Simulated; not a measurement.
# LaAl5Cl: one candidate of a structure search, part 3 of 4

The task: take a trial cell of LaAl5Cl to zero force and stress.

DFT PBE, scalar-relativistic, plane waves, PAW. Earlier steps stand in the parts before.

## 4. Full relaxation

The end of the coarse run is made exact in the group found at a tolerance of 0.06 Å and reduced to its primitive cell.

File input.yaml:

```yaml
crystal:
  lattice:
    - [4.9937787518, 0.0, 0.0]
    - [0.0, 4.9937787518, 0.0]
    - [0.0, 0.0, 6.4253115947]
  atoms:
    - { symbol: La, position: [0.0, 0.0, 0.0] }
    - { symbol: Al, position: [0.0, 0.5, 0.2953530132] }
    - { symbol: Al, position: [0.0, 0.5, 0.7046469868] }
    - { symbol: Al, position: [0.5, 0.0, 0.2953530132] }
    - { symbol: Al, position: [0.5, 0.0, 0.7046469868] }
    - { symbol: Al, position: [0.5, 0.5, 0.0] }
    - { symbol: Cl, position: [0.0, 0.0, 0.5] }
basis:
  ecutwfc: 420
kpoints:
  mp_grid: { grid: [8, 8, 6] }
hamiltonian:
  xc: pbe
scf:
  occupations: { method: gaussian, width: 0.1 }
output:
  forces: true
  stress: true
  eigenvalues: true
relax:
  adjacent_minimum: "off"
  f_tol: 0.01
  max_steps: 80
  cell: { stress_tol: 0.05 }
```

Started as:

```
$ dft run input.yaml --threads 1 --pin off --max-ram 2048MiB --backend cpu --events-out ev --progress --plain --runs-dir out
```

What it wrote:

```text
Warning: RAYON_NUM_THREADS=1 ignored (pool sized by the plan → 1); use --threads N
Engine: dft, aarch64-unknown-linux-gnu
Pseudopotentials: kind: paw
Pseudopotential: La, paw, valence charge 11, recommended cutoff 420 eV (normal), La.paw
Pseudopotential: Al, paw, valence charge 3, recommended cutoff 420 eV (normal), Al.paw
Pseudopotential: Cl, paw, valence charge 7, recommended cutoff 420 eV (normal), Cl.paw
Functional definition: PBE
  parameter kappa = 0.804
  parameter beta = 0.06672455060314922
  exchange = pbe_x(kappa = kappa, mu = beta*pi^2/3)
  correlation = pbe_c(beta = beta)
Crystal: 7 atoms, lattice volume = 160.233 Å³
Basis set: ecut = 420 eV, 3145 PW (Γ), exchange–correlation on 72×72×90 points (8 copies of the dense FFT grid, shifted against one another)
Bands: 24, of which v1, the nominal top of the filled ones, is band 17 counted from 1 (16 counted from 0)
Symmetry: 16 space group operations
Space group: P4/mmm (ITA 123), of the structure as read, at distance tolerance 5.4e-5 Å
k-points: 60 of 384
Non-local potential: La, projectors of the file, l = 0: 3, l = 1: 2, l = 2: 2, l = 3: 3
Non-local potential: Al, projectors of the file, l = 0: 2, l = 1: 2, l = 2: 1
Non-local potential: Cl, projectors of the file, l = 0: 2, l = 1: 2, l = 2: 2
PAW form: soft (Blöchl's): semilocal exchange-correlation on the pseudo side does not see the compensation charge
PAW one-centre angular grid: La, 590 points (default); XC on 64 Gauss nodes
PAW one-centre angular grid: Al, 110 points (default); XC on 64 Gauss nodes
PAW one-centre angular grid: Cl, 110 points (default); XC on 64 Gauss nodes
Initial density: superposition of atomic densities (neutral atoms: chi_scale 0, normalization atom), corrected by the library's trained network
Initial wavefunctions: pseudopotential atomic-orbital guess
Functional: x = pbe(κ = 0.804, μ = 0.2195149727645171), c = pbe(β = 0.06672455060314922)
SCF iter   1: F=—  HF=-10015.996967 eV  |F-HF|=—  |Δ(HF+E_count)|=         —  Δρ=3.14e-3  dr2=3.64e-2  ethr=1.77e-3  ⟨swp⟩=6.5  Hψ=7343  notcnv=0
preconditioner: auto → Kerker (q_TF=auto, 2.097 Å⁻¹)  [metal: Δε(μ)=0.017 eV  Ē_g=5.203 eV  σ=0.100 eV  W_gap=0.09  n_scr=28 (ndim 8)  ℏωp=14.1 eV  f_vac=0.000  D(μ)=4.27/eV (n_scr^D=28)]
SCF iter   2: F=—  HF=-10015.990982 eV  |F-HF|=—  |Δ(HF+E_count)|=   5.98e-3  Δρ=1.77e-3  dr2=1.27e-2  ethr=1.10e-4  ⟨swp⟩=1.2  Hψ=1997  notcnv=0  defer=6
SCF iter   3: F=—  HF=-10015.988649 eV  |F-HF|=—  |Δ(HF+E_count)|=   2.33e-3  Δρ=3.61e-4  dr2=5.11e-4  ethr=3.84e-5  ⟨swp⟩=2.4  Hψ=1943  notcnv=0  defer=6
SCF iter   4: F=—  HF=-10015.988561 eV  |F-HF|=—  |Δ(HF+E_count)|=   8.80e-5  Δρ=1.39e-4  dr2=8.92e-5  ethr=1.55e-6  ⟨swp⟩=2.6  Hψ=2172  notcnv=0  defer=6
SCF iter   5: F=—  HF=-10015.988698 eV  |F-HF|=—  |Δ(HF+E_count)|=   1.38e-4  Δρ=4.95e-5  dr2=7.21e-6  ethr=2.70e-7  ⟨swp⟩=2.6  Hψ=2019  notcnv=0  defer=16
SCF iter   6: F=—  HF=-10015.988701 eV  |F-HF|=—  |Δ(HF+E_count)|=   2.91e-6  Δρ=1.73e-5  dr2=1.17e-6  ethr=2.18e-8  ⟨swp⟩=2.5  Hψ=2149  notcnv=0  defer=23
SCF iter   7: F=-10015.988702 eV  HF=-10015.988702 eV  |F-HF|=2.09e-8  |Δ(HF+E_count)|=   4.22e-7  Δρ=5.22e-6  dr2=5.08e-8  ethr=3.03e-10  ⟨swp⟩=8.9  Hψ=7843  notcnv=0
SCF 1 converged in 7 iterations: F = -10015.988702 eV  dr2 = 5.08e-8
relax step   1: F+E_penalty+E_count = -10015.98870178 eV  Δ(F+E_penalty+E_count) = +0.000e0 eV  max|allowed force component| = 3.966e-2 eV/Å  Δτ_max = 0.0000 Å  P = +0.070 GPa  Ω = 160.233 Å³  (7 SCF iters, dr2 threshold 1.00e-7 eV, accepted)
Crystal: 7 atoms, lattice volume = 160.753 Å³
Basis set: ecut = 420 eV, 3161 PW (Γ), exchange–correlation on 72×72×90 points (8 copies of the dense FFT grid, shifted against one another)
Initial density: handed on by an earlier stage of this run
Initial wavefunctions: those handed on with the density
iter 1 solved again at ethr=2.67e-5 eV; its pass at ethr=3.10e-3 eV (dr2=8.80e-3 eV) is discarded
SCF iter   1: F=—  HF=-10016.028469 eV  |F-HF|=—  |Δ(HF+E_count)|=         —  Δρ=1.56e-3  dr2=9.09e-3  ethr=2.67e-5  ⟨swp⟩=1.4  Hψ=10558  notcnv=0
preconditioner: auto → Kerker (q_TF=auto, 2.095 Å⁻¹)  [metal: Δε(μ)=0.011 eV  Ē_g=5.172 eV  σ=0.100 eV  W_gap=0.06  n_scr=28 (ndim 8)  ℏωp=14.0 eV  f_vac=0.000  D(μ)=3.45/eV (n_scr^D=18)]
SCF iter   2: F=—  HF=-10016.027060 eV  |F-HF|=—  |Δ(HF+E_count)|=   1.41e-3  Δρ=9.25e-4  dr2=3.14e-3  ethr=2.67e-5  ⟨swp⟩=1.0  Hψ=1440  notcnv=0
SCF iter   3: F=—  HF=-10016.026380 eV  |F-HF|=—  |Δ(HF+E_count)|=   6.80e-4  Δρ=1.57e-4  dr2=7.97e-5  ethr=9.53e-6  ⟨swp⟩=2.0  Hψ=1842  notcnv=0
SCF iter   4: F=—  HF=-10016.026624 eV  |F-HF|=—  |Δ(HF+E_count)|=   2.44e-4  Δρ=6.14e-5  dr2=1.03e-5  ethr=2.42e-7  ⟨swp⟩=2.5  Hψ=2315  notcnv=0
SCF iter   5: F=—  HF=-10016.026625 eV  |F-HF|=—  |Δ(HF+E_count)|=   8.89e-7  Δρ=1.41e-5  dr2=8.77e-7  ethr=3.13e-8  ⟨swp⟩=2.7  Hψ=2418  notcnv=0
SCF iter   6: F=-10016.026625 eV  HF=-10016.026625 eV  |F-HF|=1.45e-8  |Δ(HF+E_count)|=   2.07e-7  Δρ=5.38e-6  dr2=1.39e-7  ethr=2.12e-9  ⟨swp⟩=7.0  Hψ=7034  notcnv=0
SCF 2 converged in 6 iterations: F = -10016.026625 eV  dr2 = 1.39e-7
relax step   2: F+E_penalty+E_count = -10016.02662505 eV  Δ(F+E_penalty+E_count) = -3.792e-2 eV  max|allowed force component| = 1.796e-2 eV/Å  Δτ_max = 0.0247 Å  P = -0.045 GPa  Ω = 160.753 Å³  energy of the carried Pulay correction = -7.940e-5 eV  (6 SCF iters, dr2 threshold 7.00e-7 eV, accepted)
Basis set: ecut = 420 eV, 3125 PW (Γ), exchange–correlation on 72×72×90 points (8 copies of the dense FFT grid, shifted against one another)
iter 1 solved again at ethr=1.70e-5 eV; its pass at ethr=3.10e-3 eV (dr2=5.60e-3 eV) is discarded
SCF iter   1: F=—  HF=-10016.032464 eV  |F-HF|=—  |Δ(HF+E_count)|=         —  Δρ=1.23e-3  dr2=5.83e-3  ethr=1.70e-5  ⟨swp⟩=2.0  Hψ=11239  notcnv=0
preconditioner: auto → Kerker (q_TF=auto, 2.097 Å⁻¹)  [metal: Δε(μ)=0.003 eV  Ē_g=5.179 eV  σ=0.100 eV  W_gap=0.02  n_scr=28 (ndim 8)  ℏωp=14.1 eV  f_vac=0.000  D(μ)=3.23/eV (n_scr^D=18)]
SCF iter   2: F=—  HF=-10016.031533 eV  |F-HF|=—  |Δ(HF+E_count)|=   9.31e-4  Δρ=7.34e-4  dr2=1.86e-3  ethr=1.70e-5  ⟨swp⟩=1.4  Hψ=1481  notcnv=0
SCF iter   3: F=—  HF=-10016.031132 eV  |F-HF|=—  |Δ(HF+E_count)|=   4.01e-4  Δρ=1.44e-4  dr2=6.55e-5  ethr=5.65e-6  ⟨swp⟩=2.3  Hψ=1951  notcnv=0
SCF iter   4: F=—  HF=-10016.031365 eV  |F-HF|=—  |Δ(HF+E_count)|=   2.33e-4  Δρ=5.43e-5  dr2=8.65e-6  ethr=1.99e-7  ⟨swp⟩=2.3  Hψ=2145  notcnv=0
SCF iter   5: F=—  HF=-10016.031365 eV  |F-HF|=—  |Δ(HF+E_count)|=   8.70e-7  Δρ=1.42e-5  dr2=8.35e-7  ethr=2.62e-8  ⟨swp⟩=2.4  Hψ=2159  notcnv=0
SCF iter   6: F=-10016.031366 eV  HF=-10016.031366 eV  |F-HF|=5.78e-9  |Δ(HF+E_count)|=   2.15e-7  Δρ=6.04e-6  dr2=1.29e-7  ethr=2.12e-9  ⟨swp⟩=7.2  Hψ=7050  notcnv=0
SCF 3 converged in 6 iterations: F = -10016.031366 eV  dr2 = 1.29e-7
relax step   3: F+E_penalty+E_count = -10016.03136561 eV  Δ(F+E_penalty+E_count) = -4.741e-3 eV  max|allowed force component| = 4.053e-4 eV/Å  Δτ_max = 0.0199 Å  P = +0.175 GPa  Ω = 160.233 Å³  energy of the carried Pulay correction = +3.882e-8 eV  (6 SCF iters, dr2 threshold 7.00e-7 eV, accepted)
Crystal: 7 atoms, lattice volume = 162.381 Å³
Basis set: ecut = 420 eV, 3173 PW (Γ), exchange–correlation on 72×72×90 points (8 copies of the dense FFT grid, shifted against one another)
iter 1 solved again at ethr=2.52e-5 eV; its pass at ethr=3.10e-3 eV (dr2=8.31e-3 eV) is discarded
SCF iter   1: F=—  HF=-10016.031652 eV  |F-HF|=—  |Δ(HF+E_count)|=         —  Δρ=1.03e-3  dr2=8.52e-3  ethr=2.52e-5  ⟨swp⟩=1.4  Hψ=8784  notcnv=0
preconditioner: auto → Kerker (q_TF=auto, 2.092 Å⁻¹)  [metal: Δε(μ)=0.007 eV  Ē_g=5.172 eV  σ=0.100 eV  W_gap=0.04  n_scr=28 (ndim 8)  ℏωp=14.0 eV  f_vac=0.000  D(μ)=3.16/eV (n_scr^D=18)]
SCF iter   2: F=—  HF=-10016.030186 eV  |F-HF|=—  |Δ(HF+E_count)|=   1.47e-3  Δρ=5.25e-4  dr2=2.36e-3  ethr=2.52e-5  ⟨swp⟩=1.6  Hψ=1611  notcnv=0
SCF iter   3: F=—  HF=-10016.029665 eV  |F-HF|=—  |Δ(HF+E_count)|=   5.20e-4  Δρ=1.62e-4  dr2=1.50e-4  ethr=7.15e-6  ⟨swp⟩=2.2  Hψ=1891  notcnv=0
SCF iter   4: F=—  HF=-10016.029898 eV  |F-HF|=—  |Δ(HF+E_count)|=   2.33e-4  Δρ=4.03e-5  dr2=5.54e-6  ethr=4.56e-7  ⟨swp⟩=2.1  Hψ=1932  notcnv=0
SCF iter   5: F=—  HF=-10016.029899 eV  |F-HF|=—  |Δ(HF+E_count)|=   3.33e-7  Δρ=1.20e-5  dr2=4.01e-7  ethr=1.68e-8  ⟨swp⟩=2.2  Hψ=2216  notcnv=0
SCF iter   6: F=-10016.029899 eV  HF=-10016.029899 eV  |F-HF|=5.70e-9  |Δ(HF+E_count)|=   6.15e-8  Δρ=4.09e-6  dr2=5.87e-8  ethr=1.21e-9  ⟨swp⟩=7.2  Hψ=7178  notcnv=0
SCF 4 converged in 6 iterations: F = -10016.029899 eV  dr2 = 5.87e-8
relax step   4: F+E_penalty+E_count = -10016.02989881 eV  Δ(F+E_penalty+E_count) = +1.467e-3 eV  max|allowed force component| = 1.535e-2 eV/Å  Δτ_max = 0.0019 Å  P = -0.403 GPa  Ω = 162.381 Å³  energy of the carried Pulay correction = -3.265e-4 eV  (6 SCF iters, dr2 threshold 4.00e-7 eV, rejected (line search))
Crystal: 7 atoms, lattice volume = 160.671 Å³
Basis set: ecut = 420 eV, 3141 PW (Γ), exchange–correlation on 72×72×90 points (8 copies of the dense FFT grid, shifted against one another)
iter 1 solved again at ethr=1.65e-5 eV; its pass at ethr=3.10e-3 eV (dr2=5.44e-3 eV) is discarded
SCF iter   1: F=—  HF=-10016.033226 eV  |F-HF|=—  |Δ(HF+E_count)|=         —  Δρ=8.21e-4  dr2=5.57e-3  ethr=1.65e-5  ⟨swp⟩=1.1  Hψ=8393  notcnv=0
preconditioner: auto → Kerker (q_TF=auto, 2.096 Å⁻¹)  [metal: Δε(μ)=0.041 eV  Ē_g=5.159 eV  σ=0.100 eV  W_gap=0.23  n_scr=28 (ndim 8)  ℏωp=14.0 eV  f_vac=0.000  D(μ)=3.29/eV (n_scr^D=18)]
SCF iter   2: F=—  HF=-10016.032277 eV  |F-HF|=—  |Δ(HF+E_count)|=   9.50e-4  Δρ=4.18e-4  dr2=1.57e-3  ethr=1.65e-5  ⟨swp⟩=1.4  Hψ=1554  notcnv=0
SCF iter   3: F=—  HF=-10016.031930 eV  |F-HF|=—  |Δ(HF+E_count)|=   3.46e-4  Δρ=1.33e-4  dr2=9.96e-5  ethr=4.75e-6  ⟨swp⟩=2.2  Hψ=1896  notcnv=0
SCF iter   4: F=—  HF=-10016.032153 eV  |F-HF|=—  |Δ(HF+E_count)|=   2.22e-4  Δρ=3.17e-5  dr2=3.36e-6  ethr=3.02e-7  ⟨swp⟩=2.1  Hψ=1924  notcnv=0
SCF iter   5: F=—  HF=-10016.032152 eV  |F-HF|=—  |Δ(HF+E_count)|=   8.56e-7  Δρ=1.02e-5  dr2=2.48e-7  ethr=1.02e-8  ⟨swp⟩=2.1  Hψ=2380  notcnv=0
SCF iter   6: F=—  HF=-10016.032152 eV  |F-HF|=—  |Δ(HF+E_count)|=   3.42e-8  Δρ=3.16e-6  dr2=3.26e-8  ethr=7.52e-10  ⟨swp⟩=2.0  Hψ=2375  notcnv=0
SCF iter   7: F=—  HF=-10016.032152 eV  |F-HF|=—  |Δ(HF+E_count)|=   7.97e-9  Δρ=1.05e-6  dr2=5.63e-9  ethr=9.89e-11  ⟨swp⟩=2.3  Hψ=2066  notcnv=0
SCF iter   8: F=—  HF=-10016.032152 eV  |F-HF|=—  |Δ(HF+E_count)|=  7.15e-10  Δρ=3.45e-7  dr2=4.49e-10  ethr=1.71e-11  ⟨swp⟩=2.1  Hψ=1843  notcnv=0
SCF iter   9: F=-10016.032152 eV  HF=-10016.032152 eV  |F-HF|=1.64e-11  |Δ(HF+E_count)|=  9.09e-11  Δρ=1.22e-7  dr2=4.09e-11  ethr=1.00e-12  ⟨swp⟩=6.8  Hψ=6678  notcnv=0
SCF 5 converged in 9 iterations: F = -10016.032152 eV  dr2 = 4.09e-11
relax step   5: F+E_penalty+E_count = -10016.03215190 eV  Δ(F+E_penalty+E_count) = -7.863e-4 eV  max|allowed force component| = 6.693e-3 eV/Å  Δτ_max = 0.0020 Å  P = +0.043 GPa  Ω = 160.671 Å³  energy of the carried Pulay correction = -6.686e-5 eV  (9 SCF iters, accepted)
Crystal: 7 atoms, lattice volume = 160.798 Å³
iter 1 solved again at ethr=4.84e-7 eV; its pass at ethr=3.10e-3 eV (dr2=1.60e-4 eV) is discarded
SCF iter   1: F=—  HF=-10016.032213 eV  |F-HF|=—  |Δ(HF+E_count)|=         —  Δρ=2.06e-4  dr2=1.84e-4  ethr=4.84e-7  ⟨swp⟩=2.9  Hψ=9612  notcnv=0
preconditioner: auto → Kerker (q_TF=auto, 2.095 Å⁻¹)  [metal: Δε(μ)=0.033 eV  Ē_g=5.182 eV  σ=0.100 eV  W_gap=0.18  n_scr=28 (ndim 8)  ℏωp=14.0 eV  f_vac=0.000  D(μ)=3.16/eV (n_scr^D=18)]
SCF iter   2: F=—  HF=-10016.032184 eV  |F-HF|=—  |Δ(HF+E_count)|=   2.85e-5  Δρ=1.20e-4  dr2=4.98e-5  ethr=4.84e-7  ⟨swp⟩=1.9  Hψ=1618  notcnv=0
SCF iter   3: F=—  HF=-10016.032426 eV  |F-HF|=—  |Δ(HF+E_count)|=   2.42e-4  Δρ=3.02e-5  dr2=3.50e-6  ethr=1.51e-7  ⟨swp⟩=2.6  Hψ=1939  notcnv=0
SCF iter   4: F=—  HF=-10016.032426 eV  |F-HF|=—  |Δ(HF+E_count)|=   4.75e-7  Δρ=9.00e-6  dr2=2.33e-7  ethr=1.06e-8  ⟨swp⟩=2.2  Hψ=1960  notcnv=0
SCF iter   5: F=-10016.032426 eV  HF=-10016.032426 eV  |F-HF|=2.02e-9  |Δ(HF+E_count)|=   2.91e-8  Δρ=2.79e-6  dr2=2.82e-8  ethr=1.72e-10  ⟨swp⟩=7.2  Hψ=7453  notcnv=0
SCF 6 converged in 5 iterations: F = -10016.032426 eV  dr2 = 2.82e-8
relax step   6: F+E_penalty+E_count = -10016.03242573 eV  Δ(F+E_penalty+E_count) = -2.738e-4 eV  max|allowed force component| = 1.200e-3 eV/Å  Δτ_max = 0.0036 Å  P = -0.003 GPa  Ω = 160.798 Å³  energy of the carried Pulay correction = -8.621e-5 eV  (5 SCF iters, dr2 threshold 5.67e-8 eV, accepted)
Initial wavefunctions: pseudopotential atomic-orbital guess (no wavefunctions were taken with the density)
iter 1 solved again at ethr=1.64e-7 eV; its pass at ethr=3.10e-3 eV (dr2=5.42e-5 eV) is discarded
SCF iter   1: F=—  HF=-10016.032535 eV  |F-HF|=—  |Δ(HF+E_count)|=         —  Δρ=2.36e-5  dr2=1.08e-7  ethr=1.64e-7  ⟨swp⟩=3.8  Hψ=11852  notcnv=0
preconditioner: auto → Kerker (q_TF=auto, 2.095 Å⁻¹)  [metal: Δε(μ)=0.035 eV  Ē_g=5.179 eV  σ=0.100 eV  W_gap=0.19  n_scr=28 (ndim 8)  ℏωp=14.0 eV  f_vac=0.000  D(μ)=3.17/eV (n_scr^D=18)]
SCF iter   2: F=—  HF=-10016.032787 eV  |F-HF|=—  |Δ(HF+E_count)|=   2.52e-4  Δρ=1.23e-5  dr2=3.63e-8  ethr=3.27e-10  ⟨swp⟩=2.1  Hψ=2471  notcnv=0
SCF iter   3: F=—  HF=-10016.032787 eV  |F-HF|=—  |Δ(HF+E_count)|=   6.01e-7  Δρ=1.25e-6  dr2=4.82e-9  ethr=1.10e-10  ⟨swp⟩=2.0  Hψ=2137  notcnv=0
SCF iter   4: F=—  HF=-10016.032787 eV  |F-HF|=—  |Δ(HF+E_count)|=   1.25e-9  Δρ=7.11e-7  dr2=1.72e-9  ethr=1.46e-11  ⟨swp⟩=2.4  Hψ=1910  notcnv=0
SCF iter   5: F=—  HF=-10016.032787 eV  |F-HF|=—  |Δ(HF+E_count)|=   1.11e-9  Δρ=2.13e-7  dr2=7.27e-11  ethr=5.21e-12  ⟨swp⟩=2.0  Hψ=2072  notcnv=0
SCF iter   6: F=-10016.032787 eV  HF=-10016.032787 eV  |F-HF|=1.82e-12  |Δ(HF+E_count)|=  2.55e-11  Δρ=1.04e-7  dr2=1.92e-11  ethr=1.00e-12  ⟨swp⟩=5.0  Hψ=5203  notcnv=0
SCF 7 converged in 6 iterations: F = -10016.032787 eV  dr2 = 1.92e-11
relax step   7: F+E_penalty+E_count = -10016.03278738 eV  Δ(F+E_penalty+E_count) = -3.617e-4 eV  max|allowed force component| = 1.274e-3 eV/Å  Δτ_max = 0.0000 Å  P = +0.000 GPa  Ω = 160.798 Å³  stress off target by 1.33e-2 GPa  SCF on the basis re-selected at this cell (its energy is not comparable with the rows above)  (6 SCF iters)
basis re-selected at this cell: Δ(F+E_penalty+E_count) = -3.617e-4 eV, ΔP = +0.003 GPa vs the last step (what re-selecting the basis moved, of the pressure what is left beyond the Pulay correction that the steps carried, after the strain that the cell walked since its last selection, with what the two solves' SCF thresholds leave and, on support functions, any second-order correction that the steps lacked; it is no measure of the basis error at this ecutwfc). This SCF's stress stands 1.33e-2 GPa from its target on what of the cell is left free (relax.cell.stress_tol is 5.00e-2 GPa) and its largest allowed force component is 1.27e-3 eV/Å (relax.f_tol is 1.00e-2 eV/Å): within both
SCF converged after 6 iterations
Free energy (F): -10016.032787 eV
Harris-Foulkes:  -10016.032787 eV  (|F-HF|=1.82e-12)
Internal energy: -10016.016951 eV  (E = F + TS)
E sigma→0 (E₀):  -10016.024869 eV
Entropy (-TS):   -0.015836 eV (-2.262 meV/atom)
Fermi energy:    7.050573 eV
--- Per-component energies (eV) ---
  E_band       = -52.848399
  E_kinetic    = 458.179157
  E_local      = -833.733697  (includes V_loc(G=0)·N_el)
  E_nonlocal   = 178.250683
  E_hartree    = 314.837915
  E_xc         = -439.957393
  E_vxc        = -407.589694  (∫ρ·V_xc dr)
  E_paw        = -8411.427306  (= ΣΔE_a)
  E_vpaw       = -77.630845  (= ΣTr[D̂ρ^β])
  E_aug_tail   = 0.000082  (compensation charges beyond the density's cutoff)
  E_ewald      = -1282.166392
  E_smearing   = -0.015836  (= −TS)
  E_closure    = -0.000000  (closes the sum)
  Σ components = -10016.032787   (vs F -10016.032787, Δ=0.00e0)
--- Forces (eV/Å), atoms counted from 1 ---
  atom   1  La    -0.00000000     0.00000000     0.00000000
  atom   2  Al    -0.00000000     0.00000000     0.00127373
  atom   3  Al     0.00000000    -0.00000000    -0.00127373
  atom   4  Al    -0.00000000     0.00000000     0.00127373
  atom   5  Al     0.00000000    -0.00000000    -0.00127373
  atom   6  Al     0.00000000     0.00000000     0.00000000
  atom   7  Cl    -0.00000000     0.00000000     0.00000000
  max |Σ_I F_I| component: 1.58e-30 eV/Å
--- Stress (GPa, compression-positive) ---
        0.006629       0.000000       0.000000
        0.000000       0.006629      -0.000000
        0.000000      -0.000000      -0.013257
  P = ⅓ Tr σ = 0.0000 GPa (0.000 kbar)
--- Band table (eV; the first three rows and the last of 60) ---
  k-point 0: bands = ["-25.4581", "-10.2700", "-9.5191", "-9.3120", "-9.3120", "-0.4885", "0.8311", "0.8696", "0.8696", "2.2995", "3.5485", "3.8798", "5.5585", "5.7278", "5.7278", "6.0016", "6.0016", "6.2364", "7.4985", "7.9543", "8.8212", "9.0936", "9.0936", "9.1230"]
  k-point 1: bands = ["-25.4580", "-10.4180", "-9.3265", "-9.3115", "-9.3115", "-0.5052", "0.7528", "0.8376", "0.8376", "2.4025", "2.6790", "4.7927", "4.8813", "5.7822", "5.7822", "6.1518", "6.1518", "7.1037", "7.6402", "7.9899", "8.9954", "8.9954", "9.0448", "9.1051"]
  k-point 2: bands = ["-25.4578", "-10.6150", "-9.3104", "-9.3104", "-9.0368", "-0.6057", "0.7761", "0.7761", "0.7850", "1.8185", "2.7096", "3.9248", "5.8668", "5.8668", "6.1128", "6.5421", "6.5421", "7.8033", "8.0692", "8.1250", "8.7270", "8.7270", "9.0615", "9.2362"]
  k-point 59: bands = ["-25.4539", "-10.6326", "-9.3886", "-9.3886", "-8.8998", "-0.4909", "-0.4909", "0.3864", "1.6272", "2.9007", "2.9007", "4.0523", "4.6998", "4.6998", "7.1661", "7.3752", "7.3752", "7.5255", "8.1877", "8.3444", "8.3444", "8.7233", "9.1024", "9.1024"]
--- Relaxed structure (6 steps of the walk, 5 accepted, 1 SCFs on fresh bases) ---
  F+E_penalty+E_count = -10016.03278738 eV   max|allowed force component| = 1.274e-3 eV/Å   (the final SCF, on the basis selected at the relaxed cell)
  cell:  # Å, volume = 160.7975 Å³
    - [5.092284219533862, -2.9327704926964958e-33, -1.5051199509687677e-33]
    - [-2.578624621880315e-33, 5.092284219533862, 4.4268233852022575e-35]
    - [-1.4809160497424794e-33, 5.695830960547997e-35, 6.200891141731257]
  atoms:
    - { symbol: La, position: [1.1542656709618772e-33, 1.7728361986691446e-36, -5.785345249941037e-20] }
    - { symbol: Al, position: [-2.847433193446664e-35, 0.49999999999999994, 0.28928758930868154] }
    - { symbol: Al, position: [-6.704091728214625e-35, 0.49999999999999994, 0.7107124106913186] }
    - { symbol: Al, position: [0.49999999999999994, -9.388768335895504e-37, 0.28928758930868154] }
    - { symbol: Al, position: [0.49999999999999994, -9.388768335895504e-37, 0.7107124106913186] }
    - { symbol: Al, position: [0.49999999999999994, 0.49999999999999994, -5.785345249941037e-20] }
    - { symbol: Cl, position: [-1.2833477846229429e-33, -6.437628260114207e-36, 0.49999999999999994] }
```

Run time: 2 min. Hardware: 1 thread of Arm Neoverse V1, shared host; peak memory 0.52 GiB.

The steps of the relaxation:

| step | E - E(step 1) (eV/cell) | largest force component (eV/Å) | pressure (GPa) | volume (Å³) |
| --- | --- | --- | --- | --- |
| 1 | 0.0000 | 0.0397 | 0.07 | 160.23 |
| 2 | -0.0379 | 0.0180 | -0.04 | 160.75 |
| 3 | -0.0427 | 0.0004 | 0.18 | 160.23 |
| 4 | -0.0412 | 0.0153 | -0.40 | 162.38 |
| 5 | -0.0434 | 0.0067 | 0.04 | 160.67 |
| 6 | -0.0437 | 0.0012 | 0.00 | 160.80 |
| 7 | -0.0441 | 0.0013 | 0.00 | 160.80 |

Step 1 is the start. Step 7 repeats the geometry before it on a plane-wave basis chosen anew for that cell, so its energy need not be comparable with the rows above. Step 4 was tried and not accepted.

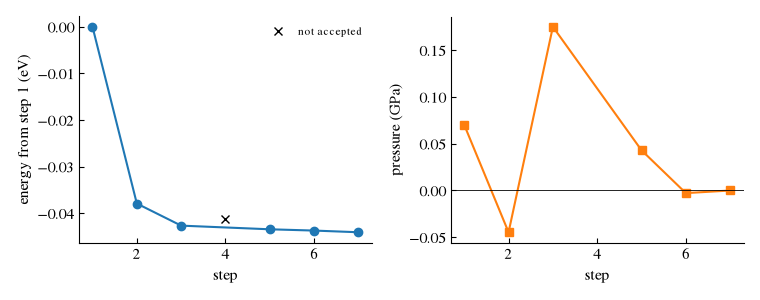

Energy and pressure along the relaxation.

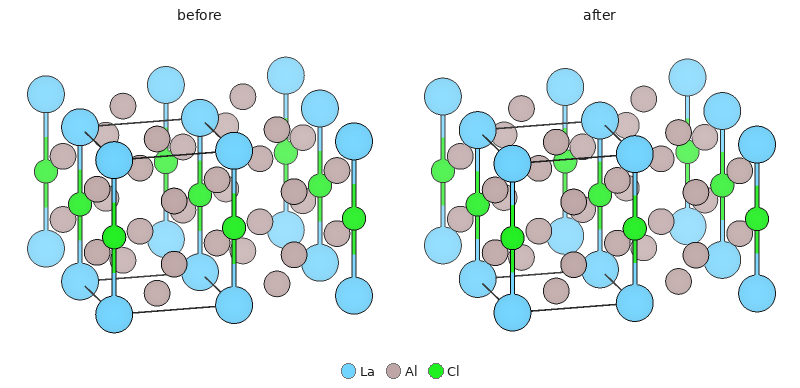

The structure before (left) and after (right) the relaxation, drawn at the same scale.

|  | before | after | change |
| --- | --- | --- | --- |
| a (Å) | 4.994 | 5.092 | +2.0 % |
| b (Å) | 4.994 | 5.092 | +2.0 % |
| c (Å) | 6.425 | 6.201 | -3.5 % |
| volume (Å³/atom) | 22.89 | 22.97 | +0.4 % |
| shortest distance (Å) | 2.630 | 2.613 | -0.6 % |
| space group (0.01 Å) | P4/mmm | P4/mmm | same |

The run keeps the 16 symmetry operations of the start, so it could not have lowered the symmetry.

(Part 3 of 4 ends here.)
